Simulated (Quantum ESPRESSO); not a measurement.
# CdS (Hawleyite): what a setting does to the phonons, part 2 of 3

Which settings are enough for the phonons of CdS (Hawleyite)?

Quantum ESPRESSO 7.5; DFT LDA, scalar-relativistic, plane waves, GBRV ultrasoft pseudopotentials.

So far. Step 4 (Relaxation): Little changed from the start: no atom moved by 0.005 Å and no cell edge by 0.1 %. Step 5 (Ground state): The cell stands at -0.021 GPa, close enough for phonons. The relaxed cell has a = 5.762 Å (conventional setting).

## 6. Linear response at Γ

At q = 0 one unit cell holds all displacements; symmetry groups them into irreducible representations that are solved one by one. The response to a field gives ε∞ and the Born charges, which polar modes need.

Input file ph.in:

```
phonons
&inputph
   prefix = 'x'
   outdir = './tmp'
   fildyn = 'g.dyn'
   tr2_ph = 1.0d-18
   epsil = .true.
/
0.000000000000 0.000000000000 0.000000000000
```

Started as:

```sh
> OMP_NUM_THREADS=1 mpirun -n 4 ph.x -nk 4 -in ph.in > ph.out
```

Log:

```text
[banners, grids, parts of the stress and lines that vanish by symmetry left out]
[banner, memory and clock lines left out]
Program PHONON v.7.5

     ./tmp/x.save/

     IMPORTANT: XC functional enforced from input :
     Exchange-correlation= PZ
                           (   1   1   0   0   0   0   0)
     Any further DFT definition will be discarded
     Please, verify this is what you really want

     G-vector sticks info

     Check: negative core charge=   -0.000002

     negative rho (up, down):  2.144E-02 0.000E+00
     Reading collected, re-writing distributed wavefunctions in ./tmp/

     Number and degeneracy of irreps per q-point
       N         xq(1)         xq(2)         xq(3)   N irreps
       1   0.000000000   0.000000000   0.000000000       2
        3   3

     Calculation of q =    0.0000000   0.0000000   0.0000000

     phonons

     bravais-lattice index     =            0
     lattice parameter (alat)  =       7.6994  a.u.
     unit-cell volume          =     322.7393 (a.u.)^3
     number of atoms/cell      =            2
     number of atomic types    =            2
     kinetic-energy cut-off    =      40.0000  Ry
     charge density cut-off    =     240.0000  Ry
     convergence threshold     =      1.0E-18
     beta                      =       0.7000
     number of iterations used =            4
     Exchange-correlation= PZ
                           (   1   1   0   0   0   0   0)

     celldm(1)=    7.69938  celldm(2)=    0.00000  celldm(3)=    0.00000
     celldm(4)=    0.00000  celldm(5)=    0.00000  celldm(6)=    0.00000

     crystal axes: (cart. coord. in units of alat)
               a(1) = ( -0.7071  0.0000  0.7071 )
               a(2) = (  0.0000  0.7071  0.7071 )
               a(3) = ( -0.7071  0.7071  0.0000 )

     reciprocal axes: (cart. coord. in units 2 pi/alat)
               b(1) = ( -0.7071 -0.7071  0.7071 )
               b(2) = (  0.7071  0.7071  0.7071 )
               b(3) = ( -0.7071  0.7071 -0.7071 )

     Atoms inside the unit cell:

     Cartesian axes

     site n.  atom      mass           positions (alat units)
        1  Cd    112.4140   tau(    1) = (    0.00000    0.00000    0.00000  )
        2  S      32.0600   tau(    2) = (   -0.35355    0.35355    0.35355  )

     Computing dynamical matrix for
                    q = (   0.0000000   0.0000000   0.0000000 )

     25 Sym.Ops. (with q -> -q+G )

     G cutoff =  360.3817  (  20179 G-vectors)     FFT grid: ( 40, 40, 40)
     G cutoff =  240.2545  (  11017 G-vectors)  smooth grid: ( 32, 32, 32)
     number of k points=    29
                       cart. coord. in units 2pi/alat
        k(    1) = (   0.0000000   0.0000000   0.0000000), wk =   0.0039062
        k(    2) = (  -0.0883883   0.0883883  -0.0883883), wk =   0.0312500
        k(    3) = (  -0.1767767   0.1767767  -0.1767767), wk =   0.0312500
        [... further k-points left out ...]

     PseudoPot. # 1 for Cd read from file:
     ./pseudo/Cd.upf
     Pseudo is Ultrasoft + core correction, Zval = 12.0
     Using radial grid of  889 points,  6 beta functions with:
                l(1) =   0
                l(2) =   0
                l(3) =   1
                l(4) =   1
                l(5) =   2
                l(6) =   2
     Q(r) pseudized with  6 coefficients,  rinner =    1.000   1.000   1.000
                                                       1.000   1.000

     PseudoPot. # 2 for S  read from file:
     ./pseudo/S.upf
     Pseudo is Ultrasoft + core correction, Zval =  6.0
     Using radial grid of  907 points,  6 beta functions with:
                l(1) =   0
                l(2) =   0
                l(3) =   1
                l(4) =   1
                l(5) =   2
                l(6) =   2
     Q(r) pseudized with  8 coefficients,  rinner =    1.300   1.300   1.300
                                                       1.300   1.300

     Mode symmetry, T_d (-43m)  point group:

     Electric field:
     Dielectric constant
     Born effective charges as d Force / d E

     Atomic displacements:
     There are    2 irreducible representations

     Representation     1      3 modes -  To be done

     Representation     2      3 modes -  To be done

     Alpha used in Ewald sum =   2.4000

     negative rho (up, down):  2.144E-02 0.000E+00

     Electric Fields Calculation

      iter #   1   av.it.:   8.4
      thresh= 1.000E-02 alpha_mix =  0.700 |ddv_scf|^2 =  1.944E-07

      iter #   2   av.it.:  16.7
      thresh= 4.409E-05 alpha_mix =  0.700 |ddv_scf|^2 =  1.737E-08

      iter #   3   av.it.:  16.1
      thresh= 1.318E-05 alpha_mix =  0.700 |ddv_scf|^2 =  2.006E-10

      iter #   4   av.it.:  16.4
      thresh= 1.416E-06 alpha_mix =  0.700 |ddv_scf|^2 =  7.793E-12

      iter #   5   av.it.:  16.4
      thresh= 2.792E-07 alpha_mix =  0.700 |ddv_scf|^2 =  5.639E-13

      iter #   6   av.it.:  16.3
      thresh= 7.509E-08 alpha_mix =  0.700 |ddv_scf|^2 =  3.309E-15

      iter #   7   av.it.:  16.5
      thresh= 5.752E-09 alpha_mix =  0.700 |ddv_scf|^2 =  7.233E-17

      iter #   8   av.it.:  16.7
      thresh= 8.505E-10 alpha_mix =  0.700 |ddv_scf|^2 =  3.710E-19

     End of electric fields calculation

          Dielectric constant in cartesian axis

          (       7.676866641      -0.000000000       0.000000000 )
          (      -0.000000000       7.676866641      -0.000000000 )
          (       0.000000000       0.000000000       7.676866641 )

          Effective charges (d Force / dE) in cartesian axis without acoustic sum rule applied (asr)

           atom    1  Cd    Mean Z*:        2.18226
      Ex  (        2.18226        0.00000        0.00000 )
      Ey  (        0.00000        2.18226       -0.00000 )
      Ez  (       -0.00000       -0.00000        2.18226 )
           atom    2  S     Mean Z*:       -2.20129
      Ex  (       -2.20129        0.00000        0.00000 )
      Ey  (        0.00000       -2.20129        0.00000 )
      Ez  (        0.00000        0.00000       -2.20129 )

          Effective charges Sum: Mean:       -0.01903
             -0.01903        0.00000        0.00000
              0.00000       -0.01903        0.00000
              0.00000        0.00000       -0.01903

          Effective charges (d Force / dE) in cartesian axis with asr applied:
           atom    1  Cd    Mean Z*:        2.19178
      E*x (        2.19178       -0.00000        0.00000 )
      E*y (        0.00000        2.19178       -0.00000 )
      E*z (       -0.00000       -0.00000        2.19178 )
           atom    2  S     Mean Z*:       -2.19178
      E*x (       -2.19178        0.00000       -0.00000 )
      E*y (       -0.00000       -2.19178        0.00000 )
      E*z (        0.00000        0.00000       -2.19178 )

     Representation #   1 modes #   1   2   3

     Self-consistent Calculation

      iter #   1   av.it.:   7.1
      thresh= 1.000E-02 alpha_mix =  0.700 |ddv_scf|^2 =  1.721E-07

      iter #   2   av.it.:  17.0
      thresh= 4.148E-05 alpha_mix =  0.700 |ddv_scf|^2 =  2.158E-08

      iter #   3   av.it.:  16.6
      thresh= 1.469E-05 alpha_mix =  0.700 |ddv_scf|^2 =  2.209E-10

      iter #   4   av.it.:  16.9
      thresh= 1.486E-06 alpha_mix =  0.700 |ddv_scf|^2 =  6.766E-12

      iter #   5   av.it.:  16.8
      thresh= 2.601E-07 alpha_mix =  0.700 |ddv_scf|^2 =  1.891E-13

      iter #   6   av.it.:  17.0
      thresh= 4.349E-08 alpha_mix =  0.700 |ddv_scf|^2 =  8.114E-16

[...]
End of self-consistent calculation

     Convergence has been achieved

     Representation #   2 modes #   4   5   6

     Self-consistent Calculation

[...]
iter #   2   av.it.:  16.7
      thresh= 1.333E-04 alpha_mix =  0.700 |ddv_scf|^2 =  2.569E-07

      iter #   3   av.it.:  16.8
      thresh= 5.069E-05 alpha_mix =  0.700 |ddv_scf|^2 =  2.882E-10

      iter #   4   av.it.:  17.6
      thresh= 1.698E-06 alpha_mix =  0.700 |ddv_scf|^2 =  1.232E-11

      iter #   5   av.it.:  17.6
      thresh= 3.509E-07 alpha_mix =  0.700 |ddv_scf|^2 =  2.409E-13

      iter #   6   av.it.:  17.2
      thresh= 4.908E-08 alpha_mix =  0.700 |ddv_scf|^2 =  7.267E-16

      iter #   7   av.it.:  17.5
      thresh= 2.696E-09 alpha_mix =  0.700 |ddv_scf|^2 =  1.848E-17

      iter #   8   av.it.:  17.2
      thresh= 4.299E-10 alpha_mix =  0.700 |ddv_scf|^2 =  2.535E-19

     End of self-consistent calculation

     Convergence has been achieved

     Number of q in the star =    1
     List of q in the star:
          1   0.000000000   0.000000000   0.000000000

          Dielectric constant in cartesian axis

          (       7.676866641      -0.000000000       0.000000000 )
          (      -0.000000000       7.676866641      -0.000000000 )
          (       0.000000000       0.000000000       7.676866641 )

          Effective charges (d Force / dE) in cartesian axis without acoustic sum rule applied (asr)

           atom    1  Cd    Mean Z*:        2.18226
      Ex  (        2.18226        0.00000        0.00000 )
      Ey  (        0.00000        2.18226       -0.00000 )
      Ez  (       -0.00000       -0.00000        2.18226 )
           atom    2  S     Mean Z*:       -2.20129
      Ex  (       -2.20129        0.00000        0.00000 )
      Ey  (        0.00000       -2.20129        0.00000 )
      Ez  (        0.00000        0.00000       -2.20129 )

          Effective charges Sum: Mean:       -0.01903
             -0.01903        0.00000        0.00000
              0.00000       -0.01903        0.00000
              0.00000        0.00000       -0.01903

          Effective charges (d Force / dE) in cartesian axis with asr applied:
           atom    1  Cd    Mean Z*:        2.19178
      E*x (        2.19178       -0.00000        0.00000 )
      E*y (        0.00000        2.19178       -0.00000 )
      E*z (       -0.00000       -0.00000        2.19178 )
           atom    2  S     Mean Z*:       -2.19178
      E*x (       -2.19178        0.00000       -0.00000 )
      E*y (       -0.00000       -2.19178        0.00000 )
      E*z (        0.00000        0.00000       -2.19178 )

     Diagonalizing the dynamical matrix

     q = (    0.000000000   0.000000000   0.000000000 )

 **************************************************************************
     freq (    1) =      -0.241875 [THz] =      -8.068094 [cm-1]
     freq (    2) =      -0.241875 [THz] =      -8.068094 [cm-1]
     freq (    3) =      -0.241875 [THz] =      -8.068094 [cm-1]
     freq (    4) =       7.349611 [THz] =     245.156618 [cm-1]
     freq (    5) =       7.349611 [THz] =     245.156618 [cm-1]
     freq (    6) =       7.349611 [THz] =     245.156618 [cm-1]
 **************************************************************************

     Mode symmetry, T_d (-43m)  point group:

     freq (   1-   3) =         -8.1  [cm-1]   --> T_2  G_15 P_4   I+R
     freq (   4-   6) =        245.2  [cm-1]   --> T_2  G_15 P_4   I+R
```

Elapsed: 64 s, on 4 MPI ranks of Intel Xeon Platinum 8259CL at 2.50GHz (Skylake/Cascade Lake), shared host; 4.2 min of CPU time.

Numbers from this step:

```
miss of the charge sum rule                                       : 0.01903 e
largest acoustic frequency at the zone centre before the sum rule : -8.07 cm⁻¹
highest optical zone-centre mode (no LO-TO term)                  : 245.2 cm⁻¹
lowest optical zone-centre mode                                   : 245.2 cm⁻¹
mean high-frequency dielectric constant                           : 7.677
largest Born charge in size (third of the trace)                  : 2.201 e
```

Born charge (rows field, columns displacement), before the sum rule (e), principal values of the symmetric part by kind of site:

```csv
atom,atoms with these values,low,middle,high,mean
Cd1,1,2.18,2.18,2.18,2.18
S2,1,-2.20,-2.20,-2.20,-2.20
```

In full for S2:

```
-2.20  0.00  0.00
 0.00 -2.20  0.00
 0.00  0.00 -2.20
```

High-frequency dielectric tensor:

```
7.68 0.00 0.00
0.00 7.68 0.00
0.00 0.00 7.68
```

The acoustic modes at Γ come out as far as 8.1 cm⁻¹ from zero, where they should vanish, a small numerical error; the Born charges miss their sum rule by 0.019 e, which is good.

## 7. Modes with the sum rule

A rigid shift of the crystal must cost nothing, but grids and finite bases break this; the acoustic sum rule is imposed before the matrix is diagonalised again. With Born charges the intensities follow, and the static dielectric tensor.

Input file dynmat.in:

```
&input
   fildyn = 'g.dyn'
   asr = 'simple'
   fileig = 'dynmat.eig'
   lperm = .true.
/
```

Started as:

```sh
> dynmat.x -in dynmat.in > dynmat.out
```

Log:

```text
[banner, memory and clock lines left out]
Program DYNMAT v.7.5

     Reading Dynamical Matrix from file g.dyn
     ...Force constants read
     ...epsilon and Z* read
     A direction for q was not specified:TO-LO splitting will be absent

     Polarizability (A^3 units)
     multiply by 0.310018 for Clausius-Mossotti correction
        25.410788   -0.000000    0.000000
        -0.000000   25.410788    0.000000
         0.000000   -0.000000   25.410788

     IR activities are in (D/A)^2/amu units

# mode   [cm-1]    [THz]      IR
    1      0.00    0.0000    0.0000
    2      0.00    0.0000    0.0000
    3      0.00    0.0000    0.0000
    4    245.28    7.3534    4.4429
    5    245.28    7.3534    4.4429
    6    245.28    7.3534    4.4429

Electronic dielectric permittivity tensor (relative, adimensional)
         7.676867   -0.000000    0.000000
        -0.000000    7.676867    0.000000
         0.000000   -0.000000    7.676867

 ... with zone-center polar mode contributions
        10.970186    0.000000    0.000000
         0.000000   10.970186    0.000000
         0.000000    0.000000   10.970186
```

Elapsed: 0.63 s, on 1 thread.

Read from the output:

```
highest optical zone-centre mode (no LO-TO term) : 245.3 cm⁻¹
lowest optical zone-centre mode                  : 245.3 cm⁻¹
mean static dielectric constant                  : 10.97
```

Unit eigenvectors of the mass-weighted matrix after the sum rule; no LO-TO term. The modes at Γ (shares of kinetic energy by element, %):

```csv
mode,frequency (cm⁻¹),symmetry,Cd %,S %
1,0.0,acoustic,78,22
2,0.0,acoustic,78,22
3,0.0,acoustic,78,22
4,245.3,T2,22,78
5,245.3,T2,22,78
6,245.3,T2,22,78
```

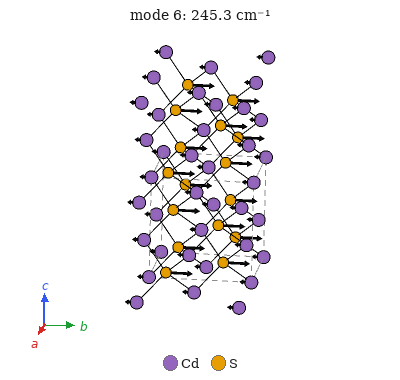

Displacement patterns of mode 6 at Γ; arrows are exaggerated. Bonds to atoms that aren't drawn are left out. 2×1×2 conventional cells are drawn. Some periodic images of atoms are drawn too.

Degenerate modes summed, no LO-TO term. Infrared lines, with heights relative to the strongest:

```csv
position (cm⁻¹),lines merged,label,"IR intensity, relative"
245,3,T2,100
```

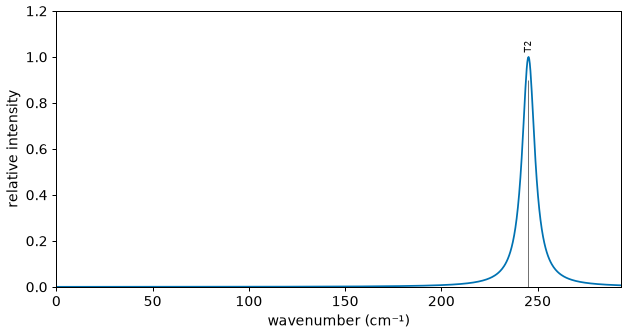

The infrared spectrum, broadened with Lorentzians of width 8 cm⁻¹; bars mark the lines.

Static dielectric tensor (ions relaxed, fixed cell):

```
10.97  0.00  0.00
 0.00 10.97  0.00
 0.00  0.00 10.97
```

The rule moves no optical mode by more than 0.2 cm⁻¹.

## 8. Modes along a direction of q (1 0 0)

A longitudinal polar mode sets up a macroscopic field that stiffens it; the term hangs on the direction from which q goes to zero.

Input file dynmat.in:

```
&input
   fildyn = 'g.dyn'
   asr = 'simple'
   fileig = 'dynmat.eig'
   q(1) = 1.0
   q(2) = 0.0
   q(3) = 0.0
/
```

Started as:

```sh
> dynmat.x -in dynmat.in > dynmat.out
```

Log:

```text
[banner, memory and clock lines left out]
Program DYNMAT v.7.5

     Reading Dynamical Matrix from file g.dyn
     ...Force constants read
     ...epsilon and Z* read

     Polarizability (A^3 units)
     multiply by 0.310018 for Clausius-Mossotti correction
        25.410788   -0.000000    0.000000
        -0.000000   25.410788    0.000000
         0.000000   -0.000000   25.410788

     IR activities are in (D/A)^2/amu units

# mode   [cm-1]    [THz]      IR
    1     -0.00   -0.0000    0.0000
    2      0.00    0.0000    0.0000
    3      0.00    0.0000    0.0000
    4    245.28    7.3534    4.4429
    5    245.28    7.3534    4.4429
    6    293.21    8.7902    4.4429
```

Elapsed: 0.63 s, on 1 thread.

Read from the output:

```yaml
highest_mode_moved_by_the_lo_to_term: 293.2 cm⁻¹
```

Zone-centre frequencies as printed; negative means imaginary. Modes:

```csv
mode,frequency (cm⁻¹)
1,0
2,0
3,0
4,245.3
5,245.3
6,293.2
```

The field moves one mode, from 245 to 293 cm⁻¹; the others stay.

## 9. Ground state, k mesh 2×2×2

The response is a sum over the zone, so the k mesh is scanned at a fixed cell.

Input file scf.in:

```
&control
   calculation = 'scf'
   prefix = 'x'
   outdir = './tmp'
   pseudo_dir = './pseudo'
   tprnfor = .true.
   tstress = .true.
/
&system
   ibrav = 0
   nat = 2
   ntyp = 2
   ecutwfc = 40.0
   ecutrho = 240.0
   occupations = 'fixed'
   nbnd = 11
/
&electrons
   conv_thr = 1.0d-12
   mixing_beta = 0.7
   electron_maxstep = 100
/
ATOMIC_SPECIES
 Cd    112.4140  Cd.upf
 S      32.0600  S.upf
CELL_PARAMETERS angstrom
    -2.880990088    0.000000000    2.880990088
     0.000000000    2.880990088    2.880990088
    -2.880990088    2.880990088    0.000000000
ATOMIC_POSITIONS crystal
 Cd     0.000000000   0.000000000   0.000000000
 S      0.250000000   0.250000000   0.250000000
K_POINTS automatic
 2 2 2 0 0 0
```

Started as:

```sh
> OMP_NUM_THREADS=1 mpirun -n 4 pw.x -nk 2 -in scf.in > scf.out
```

Log:

```text
[banners, grids, parts of the stress and lines that vanish by symmetry left out]
[banner, memory and clock lines left out]
Program PWSCF v.7.5

[...]
kinetic-energy cutoff     =      40.0000  Ry
     charge density cutoff     =     240.0000  Ry
     scf convergence threshold =      1.0E-12
[...]
Exchange-correlation=  SLA  PZ   NOGX NOGC
                           (   1   1   0   0   0   0   0)
[...]
24 Sym. Ops. (no inversion) found
[...]
number of k points=     3
[...]
c_bands:  1 eigenvalues not converged
[...]
End of self-consistent calculation
[...]
highest occupied, lowest unoccupied level (ev):     6.1714    6.8648
!    total energy              =    -138.61879181 Ry
[...]
convergence has been achieved in  14 iterations
[...]
atom    1 type  1   force =     0.00000000   -0.00000000    0.00000000
     atom    2 type  2   force =    -0.00000000   -0.00000000   -0.00000000
     Total force =     0.000000     Total SCF correction =     0.000000
[...]
total   stress  (Ry/bohr**3)                   (kbar)     P=       35.15
[...]
XML data file, charge density, pseudopotentials, collected wavefunctions
```

Run time: 3.2 s. Hardware: 4 MPI ranks; 12 s of CPU time.

## 10. Zone-centre response, k mesh 2×2×2

It starts from a fresh copy of the ground state of step 9.

Changes to ph.in since step 6:

```diff
@@ -4,3 +4,3 @@
    outdir = './tmp'
-   fildyn = 'g.dyn'
+   fildyn = 's.dyn'
    tr2_ph = 1.0d-18
```

Started as:

```sh
> OMP_NUM_THREADS=1 mpirun -n 4 ph.x -nk 2 -in ph.in > ph.out
```

Log:

```text
[banners, grids, parts of the stress and lines that vanish by symmetry left out]
[banner, memory and clock lines left out]
Program PHONON v.7.5

[...]
Exchange-correlation= PZ
                           (   1   1   0   0   0   0   0)
[...]
kinetic-energy cut-off    =      40.0000  Ry
     charge density cut-off    =     240.0000  Ry
     convergence threshold     =      1.0E-18
[...]
Exchange-correlation= PZ
                           (   1   1   0   0   0   0   0)
[...]
q = (   0.0000000   0.0000000   0.0000000 )
     25 Sym.Ops. (with q -> -q+G )
     G cutoff =  360.3817  (  10090 G-vectors)     FFT grid: ( 40, 40, 40)
     G cutoff =  240.2545  (   5507 G-vectors)  smooth grid: ( 32, 32, 32)
     number of k points=     3
[...]
Mode symmetry, T_d (-43m)  point group:
[...]
Dielectric constant
[...]
End of electric fields calculation
          Dielectric constant in cartesian axis
[...]
Ey  (        0.00000        6.67542       -0.00000 )
      Ez  (       -0.00000        0.00000        6.67542 )
           atom    2  S     Mean Z*:      -12.68367
      Ex  (      -12.68367       -0.00000        0.00000 )
      Ey  (       -0.00000      -12.68367       -0.00000 )
      Ez  (        0.00000       -0.00000      -12.68367 )
          Effective charges Sum: Mean:       -6.00825
[...]
Effective charges (d Force / dE) in cartesian axis with asr applied:
           atom    1  Cd    Mean Z*:        9.67955
[...]
atom    2  S     Mean Z*:       -9.67955
[...]
q = (    0.000000000   0.000000000   0.000000000 )
[...]
freq (    1) =      -0.165099 [THz] =      -5.507125 [cm-1]
     freq (    2) =      -0.165099 [THz] =      -5.507125 [cm-1]
     freq (    3) =      -0.165099 [THz] =      -5.507125 [cm-1]
     freq (    4) =       7.388969 [THz] =     246.469467 [cm-1]
     freq (    5) =       7.388969 [THz] =     246.469467 [cm-1]
     freq (    6) =       7.388969 [THz] =     246.469467 [cm-1]
[...]
Mode symmetry, T_d (-43m)  point group:
     freq (   1-   3) =         -5.5  [cm-1]   --> T_2  G_15 P_4   I+R
     freq (   4-   6) =        246.5  [cm-1]   --> T_2  G_15 P_4   I+R
```

Elapsed: 17 s, on 4 MPI ranks.

(Continued in part 3 of 3.)

[Host names and launcher messages were left out of these logs when they were recorded.]

[Logs are printed without paths, hosts, clocks, repeated set-up lines and the standing remarks that a program may print on its own settings, such as how far it seeks lower states.]

[Hosts, paths, dates, database ids (printed as entryN), source tags and the programs' standing remarks are cut or masked in the printed files.]
